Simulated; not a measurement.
# The antisite Ca_Cs in CsCaF3 (Pm-3m) at charge +1

Aim: the structure, spin and electronic states of Ca_Cs in CsCaF3 (Pm-3m) with charge +1. The model is a cell of 60 host atoms with 1 Cs taken out and 1 Ca put in.

Calculated with an electronic-structure code; plane-wave PAW DFT, PBEsol and r2SCAN; relaxation and single points of a defect supercell at fixed charge in a uniform background.

### Step 1. The starting structure

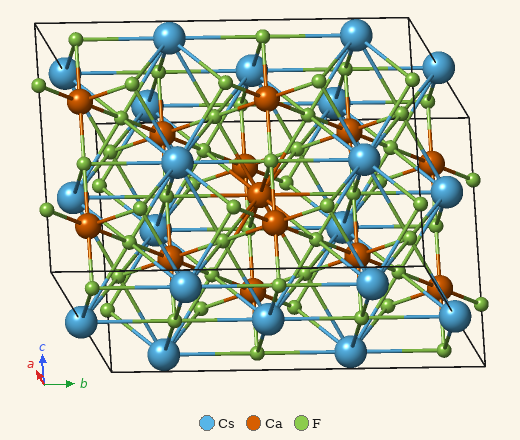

Start, viewed from a free direction; caesium blue, calcium orange, fluorine green. Some periodic images of atoms are drawn too.

The cell holds 60 atoms: 11 Cs, 13 Ca and 36 F. Cell: a = 10.048 Å, b = 12.710 Å, c = 8.987 Å, α = 90.0°, β = 90.0°, γ = 108.4°. It derives from CsCaF3 (space group Pm-3m). Nearest the centre at fractional (0.667, 0.667, 0.500): Ca48 at 0.00 Å, F42 at 3.18 Å, F57 at 3.18 Å, F58 at 3.18 Å, F39 at 3.18 Å, F54 at 3.18 Å, F30 at 3.18 Å, F38 at 3.18 Å. The cell carries charge +1.

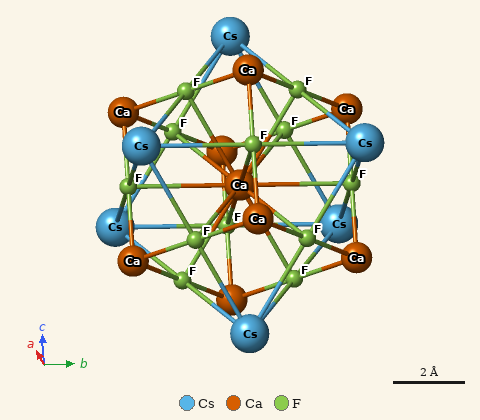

The atoms within 5 Å of the centre.

Screening for the image-charge correction: ε∞ = 2.41, ε0 = 9.75, from a response run on this crystal (DFPT, PBEsol) at that run's own cell.

The cell's shortest repeat is 9.0 Å.

### Step 2. Relaxing the atoms, PBEsol

Each atom starts 0.05 Å or so off its site in a random direction: a symmetric start keeps its symmetry, and would miss off-centre moves and Jahn–Teller distortions. Forces are taken at one point at (¼, ¼, ¼). The cell holds 1 electron fewer than the neutral one, with a uniform background that keeps it neutral on the whole.

qp1.relax/input.yaml

```yaml
crystal:
  lattice:
    - [8.98746522, 4.49373261, 0.0]
    - [-8.98746522, 8.98746522, 0.0]
    - [0.0, 0.0, 8.98746522]
  atoms:
    - { symbol: Cs, position: [0.0, 0.0, 0.0] }
    - { symbol: Cs, position: [0.33333333, 0.33333333, 0.0] }
    - { symbol: Cs, position: [0.66666667, 0.16666667, 0.0] }
    - { symbol: Ca, position: [0.0, 0.25, 0.25] }
    - { symbol: Ca, position: [0.33333333, 0.08333333, 0.25] }
    - { symbol: Ca, position: [0.66666667, 0.41666667, 0.25] }
    - { symbol: F, position: [0.16666667, 0.16666667, 0.25] }
    - { symbol: F, position: [0.5, 0.0, 0.25] }
    - { symbol: F, position: [0.83333333, 0.33333333, 0.25] }
    - { symbol: F, position: [0.16666667, 0.41666667, 0.25] }
    - { symbol: F, position: [0.5, 0.25, 0.25] }
    - { symbol: F, position: [0.83333333, 0.08333333, 0.25] }
    - { symbol: F, position: [0.0, 0.25, 0.0] }
    - { symbol: F, position: [0.33333333, 0.08333333, 0.0] }
    - { symbol: F, position: [0.66666667, 0.41666667, 0.0] }
    - { symbol: Cs, position: [0.0, 0.0, 0.5] }
    - { symbol: Cs, position: [0.33333333, 0.33333333, 0.5] }
    - { symbol: Cs, position: [0.66666667, 0.16666667, 0.5] }
    - { symbol: Ca, position: [0.0, 0.25, 0.75] }
    - { symbol: Ca, position: [0.33333333, 0.08333333, 0.75] }
    - { symbol: Ca, position: [0.66666667, 0.41666667, 0.75] }
    - { symbol: F, position: [0.16666667, 0.16666667, 0.75] }
    - { symbol: F, position: [0.5, 0.0, 0.75] }
    - { symbol: F, position: [0.83333333, 0.33333333, 0.75] }
    - { symbol: F, position: [0.16666667, 0.41666667, 0.75] }
    - { symbol: F, position: [0.5, 0.25, 0.75] }
    - { symbol: F, position: [0.83333333, 0.08333333, 0.75] }
    - { symbol: F, position: [0.0, 0.25, 0.5] }
    - { symbol: F, position: [0.33333333, 0.08333333, 0.5] }
    - { symbol: F, position: [0.66666667, 0.41666667, 0.5] }
    - { symbol: Cs, position: [0.0, 0.5, 0.0] }
    - { symbol: Cs, position: [0.33333333, 0.83333333, 0.0] }
    - { symbol: Cs, position: [0.66666667, 0.66666667, 0.0] }
    - { symbol: Ca, position: [0.0, 0.75, 0.25] }
    - { symbol: Ca, position: [0.33333333, 0.58333333, 0.25] }
    - { symbol: Ca, position: [0.66666667, 0.91666667, 0.25] }
    - { symbol: F, position: [0.16666667, 0.66666667, 0.25] }
    - { symbol: F, position: [0.5, 0.5, 0.25] }
    - { symbol: F, position: [0.83333333, 0.83333333, 0.25] }
    - { symbol: F, position: [0.16666667, 0.91666667, 0.25] }
    - { symbol: F, position: [0.5, 0.75, 0.25] }
    - { symbol: F, position: [0.83333333, 0.58333333, 0.25] }
    - { symbol: F, position: [0.0, 0.75, 0.0] }
    - { symbol: F, position: [0.33333333, 0.58333333, 0.0] }
    - { symbol: F, position: [0.66666667, 0.91666667, 0.0] }
    - { symbol: Cs, position: [0.0, 0.5, 0.5] }
    - { symbol: Cs, position: [0.33333333, 0.83333333, 0.5] }
    - { symbol: Ca, position: [0.66666667, 0.66666667, 0.5] }
    - { symbol: Ca, position: [0.0, 0.75, 0.75] }
    - { symbol: Ca, position: [0.33333333, 0.58333333, 0.75] }
    - { symbol: Ca, position: [0.66666667, 0.91666667, 0.75] }
    - { symbol: F, position: [0.16666667, 0.66666667, 0.75] }
    - { symbol: F, position: [0.5, 0.5, 0.75] }
    - { symbol: F, position: [0.83333333, 0.83333333, 0.75] }
    - { symbol: F, position: [0.16666667, 0.91666667, 0.75] }
    - { symbol: F, position: [0.5, 0.75, 0.75] }
    - { symbol: F, position: [0.83333333, 0.58333333, 0.75] }
    - { symbol: F, position: [0.0, 0.75, 0.5] }
    - { symbol: F, position: [0.33333333, 0.58333333, 0.5] }
    - { symbol: F, position: [0.66666667, 0.91666667, 0.5] }
  host:
    repeats: [1, 2, 2]
    atoms:
      - { symbol: Cs, position: [0.0, 0.0, 0.0] }
      - { symbol: Cs, position: [0.33333333, 0.66666667, 0.0] }
      # ... 13 more atoms of the perfect host
total_charge: 1
basis:
  ecutwfc: 420
  xc_grid: 2
hamiltonian:
  xc: pbesol
kpoints:
  mp_grid: { grid: [1, 1, 1], shift: [0.25, 0.25, 0.25] }
scf:
  occupations: { method: fixed }
  max_iter: 100
output:
  forces: true
  charged_corrections:
    epsilon: 2.41
    static_epsilon: 9.75
    defect_position: [0.666667, 0.666667, 0.5]
relax:
  f_tol: 0.02
  max_steps: 80
  random_displacement: { amplitude: 0.05, seed: 3599 }
checkpoint:
  write: "../qp1.relax.run"
  compress: false
  write_wavefunctions: true
  write_every: 100000
```

Launch:

```sh
$ dft run input.yaml --threads 4 --pin off --max-ram 7536MiB --backend cpu --events-out ev --progress --plain --runs-dir out
```

Numbers of over 12 decimals in the logs are rounded to 6 here.

Output:

```text
[... repeated set-up lines and file paths are left out, and long positions are rounded to six places ...]
Engine: dft, aarch64-unknown-linux-gnu
Pseudopotentials: kind: paw
Pseudopotential: Cs, paw, valence charge 9, recommended cutoff 420 eV (normal), Cs.paw
Pseudopotential: Ca, paw, valence charge 10, recommended cutoff 420 eV (normal), Ca.paw
Pseudopotential: F, paw, valence charge 7, recommended cutoff 420 eV (normal), F.paw
Functional definition: PBEsol
  exchange = pbesol_x
  correlation = pbesol_c
Crystal: 60 atoms, lattice volume = 1088.937 Å³
Basis set: ecut = 420 eV, 21293 PW (Γ), exchange–correlation on 144×180×128 points (8 copies of the dense FFT grid, shifted against one another)
Bands: 300, of which v1, the nominal top of the filled ones, is band 240 counted from 1 (239 counted from 0)
Symmetry: 1 space group operations
k-points: 1
Non-local potential: Cs, projectors of the file, l = 0: 3, l = 1: 2, l = 2: 2, l = 3: 2
Non-local potential: Ca, projectors of the file, l = 0: 3, l = 1: 2, l = 2: 2
Non-local potential: F, projectors of the file, l = 0: 2, l = 1: 2, l = 2: 1
PAW form: soft (Blöchl's): semilocal exchange-correlation on the pseudo side does not see the compensation charge
PAW frozen core: Cs, regenerated for the run's functional, and the local potential with it (the file was generated under x = pbe(κ = 0.804, μ = 0.219515), c = pbe(β = 0.066725))
PAW frozen core: Ca, regenerated for the run's functional, and the local potential with it (the file was generated under x = pbe(κ = 0.804, μ = 0.219515), c = pbe(β = 0.066725))
PAW frozen core: F, regenerated for the run's functional, and the local potential with it (the file was generated under x = pbe(κ = 0.804, μ = 0.219515), c = pbe(β = 0.066725))
PAW one-centre angular grid: Cs, 194 points (default); XC on 64 Gauss nodes
PAW one-centre angular grid: Ca, 110 points (default); XC on 64 Gauss nodes
PAW one-centre angular grid: F, 110 points (default); XC on 64 Gauss nodes
Initial density: superposition of atomic densities (neutral atoms scaled as one to the charged cell's electrons: chi_scale 0, normalization atom), corrected by the library's trained network
Initial wavefunctions: pseudopotential atomic-orbital guess
Functional: x = pbesol(κ = 0.804, μ = 0.123457), c = pbesol(β = 0.046)
SCF iter   1: F=—  HF=-113691.693847 eV  |F-HF|=—  |Δ(HF+E_count)|=         —  Δρ=6.61e-3  dr2=3.85e-1  ethr=1.77e-3  ⟨swp⟩=6.0  Hψ=893  notcnv=0  defer=54
preconditioner: auto → Resta (q_TF=auto, 2.380 Å⁻¹)  ε∞=3.0  [insulator: Δε(μ)=5.172 eV  Ē_g=16.823 eV  n_scr=252 (ndim 8)  ℏωp=24.0 eV  f_vac=0.026  ε∞_Penn≈3.0]
SCF iter   2: F=—  HF=-113691.602815 eV  |F-HF|=—  |Δ(HF+E_count)|=   9.10e-2  Δρ=1.75e-3  dr2=5.80e-2  ethr=8.03e-5  ⟨swp⟩=3.0  Hψ=728  notcnv=0  defer=58
SCF iter   3: F=—  HF=-113691.590862 eV  |F-HF|=—  |Δ(HF+E_count)|=   1.20e-2  Δρ=8.05e-4  dr2=2.23e-2  ethr=1.21e-5  ⟨swp⟩=4.0  Hψ=480  notcnv=0  defer=58
SCF iter   4: F=—  HF=-113691.584352 eV  |F-HF|=—  |Δ(HF+E_count)|=   6.51e-3  Δρ=2.79e-4  dr2=2.29e-3  ethr=4.64e-6  ⟨swp⟩=4.0  Hψ=479  notcnv=0  defer=58
SCF iter   5: F=—  HF=-113691.584113 eV  |F-HF|=—  |Δ(HF+E_count)|=   2.38e-4  Δρ=1.27e-4  dr2=1.40e-4  ethr=4.78e-7  ⟨swp⟩=3.0  Hψ=544  notcnv=0  defer=58
SCF iter   6: F=-113691.584099 eV  HF=-113691.584095 eV  |F-HF|=3.23e-6  |Δ(HF+E_count)|=   1.78e-5  Δρ=3.17e-5  dr2=9.38e-6  ethr=2.08e-9  ⟨swp⟩=2.0  Hψ=1017  notcnv=0
SCF 1 converged in 6 iterations: F = -113691.584099 eV  dr2 = 9.38e-6
  greatest PAW one-centre occupation: 0.996 electrons in one spin orbital (limit 2), on the Ca atom at site 3 (counted from 0), in its partial waves of l = 0
relax step   1: F+E_penalty+E_count = -113691.58409866 eV  Δ(F+E_penalty+E_count) = +0.000e0 eV  max|allowed force component| = 9.138e-1 eV/Å  Δτ_max = 0.0000 Å  (6 SCF iters, dr2 threshold 1.00e-5 eV, accepted)
[... the SCF cycles and remarks between the steps are left out from here to the last step ...]
relax step   2: F+E_penalty+E_count = -113693.04554286 eV  Δ(F+E_penalty+E_count) = -1.461e0 eV  max|allowed force component| = 3.864e-1 eV/Å  Δτ_max = 0.1975 Å  (6 SCF iters, dr2 threshold 5.22e-5 eV, accepted)
relax step   3: F+E_penalty+E_count = -113693.44739678 eV  Δ(F+E_penalty+E_count) = -4.019e-1 eV  max|allowed force component| = 3.477e-1 eV/Å  Δτ_max = 0.1977 Å  (8 SCF iters, dr2 threshold 9.33e-6 eV, accepted)
relax step   4: F+E_penalty+E_count = -113693.60752133 eV  Δ(F+E_penalty+E_count) = -1.601e-1 eV  max|allowed force component| = 2.850e-1 eV/Å  Δτ_max = 0.1071 Å  (6 SCF iters, dr2 threshold 2.16e-5 eV, accepted)
relax step   5: F+E_penalty+E_count = -113693.75393671 eV  Δ(F+E_penalty+E_count) = -1.464e-1 eV  max|allowed force component| = 3.287e-1 eV/Å  Δτ_max = 0.2000 Å  (6 SCF iters, dr2 threshold 5.46e-5 eV, accepted)
relax step   6: F+E_penalty+E_count = -113693.95382062 eV  Δ(F+E_penalty+E_count) = -1.999e-1 eV  max|allowed force component| = 3.796e-1 eV/Å  Δτ_max = 0.1956 Å  (6 SCF iters, dr2 threshold 7.26e-5 eV, accepted)
relax step   7: F+E_penalty+E_count = -113694.09629566 eV  Δ(F+E_penalty+E_count) = -1.425e-1 eV  max|allowed force component| = 9.986e-2 eV/Å  Δτ_max = 0.2000 Å  (6 SCF iters, dr2 threshold 1.00e-4 eV, accepted)
relax step   8: F+E_penalty+E_count = -113694.15632861 eV  Δ(F+E_penalty+E_count) = -6.003e-2 eV  max|allowed force component| = 7.430e-2 eV/Å  Δτ_max = 0.2000 Å  (8 SCF iters, dr2 threshold 6.90e-7 eV, accepted)
relax step   9: F+E_penalty+E_count = -113694.13690652 eV  Δ(F+E_penalty+E_count) = +1.942e-2 eV  max|allowed force component| = 4.433e-1 eV/Å  Δτ_max = 0.1950 Å  (8 SCF iters, rejected (line search))
SCF iter   1: F=—  HF=-113694.187530 eV  |F-HF|=—  |Δ(HF+E_count)|=         —  Δρ=3.40e-3  dr2=6.05e-2  ethr=1.24e-4  ⟨swp⟩=7.0  Hψ=811  notcnv=0  defer=58
SCF iter   2: F=—  HF=-113694.170632 eV  |F-HF|=—  |Δ(HF+E_count)|=   1.69e-2  Δρ=1.56e-3  dr2=1.17e-2  ethr=1.26e-5  ⟨swp⟩=3.0  Hψ=548  notcnv=0  defer=58
SCF iter   3: F=—  HF=-113694.168227 eV  |F-HF|=—  |Δ(HF+E_count)|=   2.40e-3  Δρ=4.82e-4  dr2=1.31e-3  ethr=2.45e-6  ⟨swp⟩=2.0  Hψ=476  notcnv=0  defer=58
SCF iter   4: F=—  HF=-113694.168021 eV  |F-HF|=—  |Δ(HF+E_count)|=   2.06e-4  Δρ=1.42e-4  dr2=1.35e-4  ethr=2.73e-7  ⟨swp⟩=2.0  Hψ=471  notcnv=0  defer=58
SCF iter   5: F=—  HF=-113694.168035 eV  |F-HF|=—  |Δ(HF+E_count)|=   1.38e-5  Δρ=2.73e-5  dr2=1.06e-5  ethr=2.82e-8  ⟨swp⟩=2.0  Hψ=459  notcnv=0  defer=53
SCF iter   6: F=—  HF=-113694.169187 eV  |F-HF|=—  |Δ(HF+E_count)|=   1.15e-3  Δρ=1.20e-5  dr2=1.16e-6  ethr=2.22e-9  ⟨swp⟩=2.0  Hψ=487  notcnv=0  defer=53
SCF iter   7: F=—  HF=-113694.169188 eV  |F-HF|=—  |Δ(HF+E_count)|=   1.01e-6  Δρ=9.85e-6  dr2=6.30e-7  ethr=2.42e-10  ⟨swp⟩=2.0  Hψ=474  notcnv=0  defer=53
SCF iter   8: F=-113694.169188 eV  HF=-113694.169188 eV  |F-HF|=1.39e-8  |Δ(HF+E_count)|=   9.80e-8  Δρ=1.50e-6  dr2=1.74e-8  ethr=2.08e-11  ⟨swp⟩=3.0  Hψ=1018  notcnv=0
SCF 10 converged in 8 iterations: F = -113694.169188 eV  dr2 = 1.74e-8
relax step  10: F+E_penalty+E_count = -113694.16918825 eV  Δ(F+E_penalty+E_count) = -1.286e-2 eV  max|allowed force component| = 7.222e-3 eV/Å  Δτ_max = 0.0835 Å  (8 SCF iters, accepted)
NSCF: frozen V_eff on 1 k-points
the band table was solved once a step of the walk had ended and its energy, with any forces and stress, was formed, with the checks that follow a solve (1318 applications of the Hamiltonian). They found nothing against the state; [...]
SCF converged after 8 iterations
Free energy (F): -113694.169188 eV
Harris-Foulkes:  -113694.169188 eV  (|F-HF|=1.39e-8)
Internal energy: -113694.169188 eV  (E = F + TS)
E sigma→0 (E₀):  -113694.169188 eV
Fermi energy:    2.669199 eV
--- Per-component energies (eV) ---
  E_band       = -3141.935573
  E_kinetic    = 12627.614341
  E_local      = -35387.943656  (includes V_loc(G=0)·N_el)
  E_nonlocal   = 3834.198558
  E_hartree    = 13259.868575
  E_xc         = -6523.688056
  E_vxc        = -7288.700855  (∫ρ·V_xc dr)
  E_paw        = -72665.200516  (= ΣΔE_a)
  E_vpaw       = -3446.919105  (= ΣTr[D̂ρ^β])
  E_aug_tail   = 0.073108  (compensation charges beyond the density's cutoff)
  E_ewald      = -28843.749565
  E_core_change = 4.658022  (= ΣΔE_core)
  E_smearing   = -0.000000  (= −TS)
  E_closure    = 0.000000  (closes the sum)
  E_deformation_potential = 14.442779  (in the stress; not in F)
  Σ components = -113694.169188   (vs F -113694.169188, Δ=0.00e0)
--- Forces (eV/Å), atoms counted from 1 ---
  atom   1  Cs    -0.00028863    -0.00111845    -0.00044835
  atom   2  Cs    -0.00153739     0.00260367    -0.00124700
  [... 27 atoms left out ...]
  atom  30  F      0.00075068    -0.00341100    -0.00072694
  [... 7 atoms left out ...]
  atom  38  F      0.00047505    -0.00004325    -0.00057974
  atom  39  F     -0.00261813    -0.00092769    -0.00096370
  [... 2 atoms left out ...]
  atom  42  F      0.00346522     0.00041143    -0.00103200
  [... 5 atoms left out ...]
  atom  48  Ca     0.00338628     0.00057900    -0.00383560
  [... 4 atoms left out ...]
  atom  53  F      0.00091073    -0.00321602     0.00049814
  atom  54  F     -0.00131090     0.00380410    -0.00106387
  [... 2 atoms left out ...]
  atom  57  F     -0.00361108     0.00208149     0.00290478
  atom  58  F      0.00168012     0.00189432     0.00042101
  [... 1 atom left out ...]
  atom  60  F      0.00009973    -0.00042470     0.00174779
  max |Σ_I F_I| component: 2.27e-5 eV/Å
--- Charged-cell corrections in eV (Makov–Payne, q = +1.000 e, ε = 9.750) ---
  F (periodic)     = -113694.169188  (uncorrected; the corrections below are reported, never added to it)
  E_corr1          = +0.199289  (monopole, q²α_M/2εL)
  F Makov-Payne    = -113693.969899  (F + E_corr1; no measured alignment; for a localised charge, not one spread in a band: unchecked)
  no potential alignment in this run, which stands beside a crystal: run the host's input off dft write-host-input, and read the two finished runs by dft place-levels (neither reads a slab, a wire or a sheet, whose cell leaves a vacuum)
--- Band table (eV) ---
  k-point 0: bands = ["-34.1418", "-33.0687", "-33.0654", "-32.9020", [... 292 left out ...] "12.3342", "12.3547", "12.3679", "12.4273"]
--- Relaxed structure (10 steps of the walk, 9 accepted, 0 SCFs on fresh bases) ---
  F+E_penalty+E_count = -113694.16918825 eV   max|allowed force component| = 7.222e-3 eV/Å
  atoms:
    - { symbol: Cs, position: [0.002279, 0.005228, -0.006473] }
    - { symbol: Cs, position: [0.327593, 0.329770, -0.006410] }
    [... 27 atoms left out ...]
    - { symbol: F, position: [0.676824, 0.443819, 0.494783] }
    [... 7 atoms left out ...]
    - { symbol: F, position: [0.545940, 0.539610, 0.293154] }
    - { symbol: F, position: [0.796564, 0.789890, 0.294552] }
    [... 2 atoms left out ...]
    - { symbol: F, position: [0.837879, 0.581094, 0.271695] }
    [... 5 atoms left out ...]
    - { symbol: Ca, position: [0.728240, 0.636255, 0.461854] }
    [... 4 atoms left out ...]
    - { symbol: F, position: [0.493748, 0.496662, 0.747940] }
    - { symbol: F, position: [0.836900, 0.838699, 0.746561] }
    [... 2 atoms left out ...]
    - { symbol: F, position: [0.800949, 0.599671, 0.701583] }
    - { symbol: F, position: [-0.031602, 0.733608, 0.495135] }
    [... 1 atom left out ...]
    - { symbol: F, position: [0.663074, 0.922483, 0.503297] }
```

Elapsed: 2.2 min, on 4 threads of Arm Neoverse V2, shared host; peak memory 2 GiB.

The steps of the relaxation:

```
step  energy less that of the first step (eV)  largest force component (eV/Å)
   1                                   0.0000                          0.9138
   2                                  -1.4614                          0.3864
   3                                  -1.8633                          0.3477
   4                                  -2.0234                          0.2850
   5                                  -2.1698                          0.3287
   6                                  -2.3697                          0.3796
   7                                  -2.5122                          0.0999
   8                                  -2.5722                          0.0743
   9                                  -2.5528                          0.4433
  10                                  -2.5851                          0.0072
```

Relaxation step 9 was tried and not accepted.

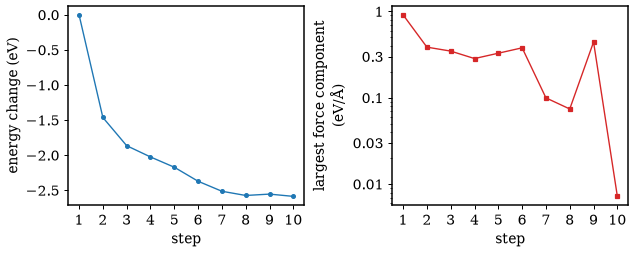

Energy and largest force along the relaxation.

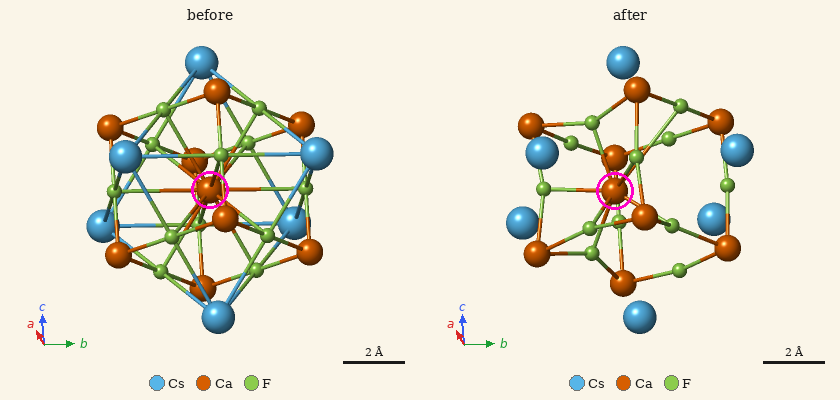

Before and after: the atoms that start within 5 Å of the centre. Ca48, which moves most, is ringed if it is among them.

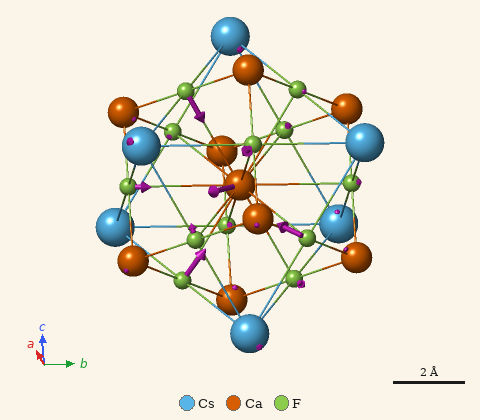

Displacements in the relaxation from the typed sites near the centre, exaggerated, the mean shift taken out; the longest in the cell stands for 0.90 Å.

The atoms that moved most (Å, from the sites as typed, ahead of the random displacement, the mean shift of all atoms taken out):

```
atom      dx      dy      dz  length
Ca48   0.827   0.002  -0.347   0.897
 F39   0.061  -0.558   0.396   0.687
 F38   0.057   0.561   0.384   0.682
 F57  -0.437  -0.001  -0.439   0.620
 F30  -0.152   0.288  -0.051   0.330
 F58  -0.136  -0.291  -0.048   0.325
 F42   0.062  -0.002   0.191   0.200
 F41  -0.182   0.003  -0.054   0.190
```

The largest force component ends at 0.0072 eV/Å, within the tolerance of 0.02 eV/Å. The energy fell by 2.59 eV, counted from the randomly displaced start.

Neighbours of Ca48 at the end:

```
atom  distance (Å)
 F42         2.262
 F30         2.353
 F58         2.357
 F57         2.368
 F39         2.387
 F38         2.396
Ca34         3.326
 Ca6         3.329
```

(Part 1 of 2 ends here.)

[Logs are printed without paths, hosts, clocks, repeated set-up lines and the standing remarks that a program may print on its own settings, such as how far it seeks lower states.]

[Hosts, paths, dates, database ids (printed as entryN), source tags and the programs' standing remarks are cut or masked in the printed files.]

[A defect's name tells the site on which it was built; relaxed atoms can leave that site.]

[For some hosts the program warned that the k-mesh of the response run may be too coarse for force constants and the static dielectric constant; such warnings are not shown here.]
